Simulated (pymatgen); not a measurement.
# What a change of the lattice constants does to the lines of InBi

InBi in the cubic space group F4̄3m; a = 6.767 Å (computed by DFT). Kinematic patterns for Co Kα radiation (1.7903 Å), computed for this cell and for copies with all axes scaled by −2.0 % and +1.0 %.

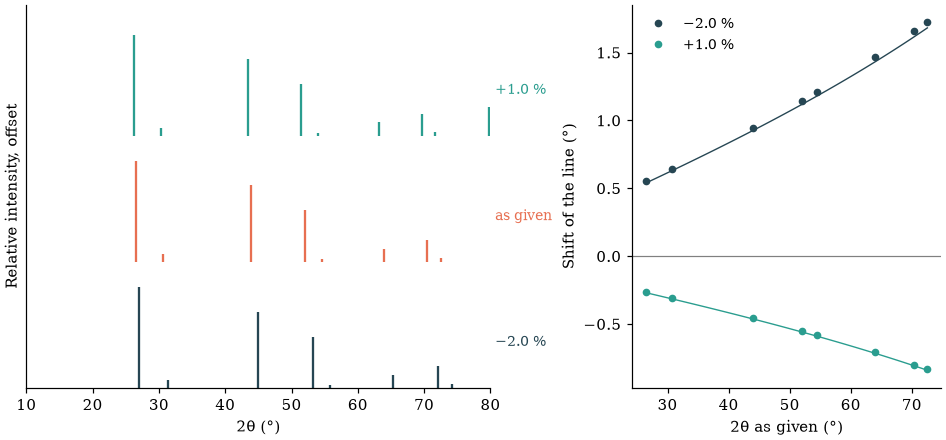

When every axis shrinks by 2.0 %, (111) at 26.49° moves by 0.55° and (420) at 72.54° by 1.72°. Differentiating Bragg's law gives Δ(2θ) = −2 tan θ · Δd/d (the curves on the right), so the same strain shifts lines at high angles most. That's why lattice constants are best taken from them. Whether InBi takes this structure at room conditions isn't tested here.

What the underlying runs cost (pymatgen, X-ray powder pattern, InBi): 3 runs, 2 to 2.1 s each, on 1 thread of Arm Neoverse N1, shared host.
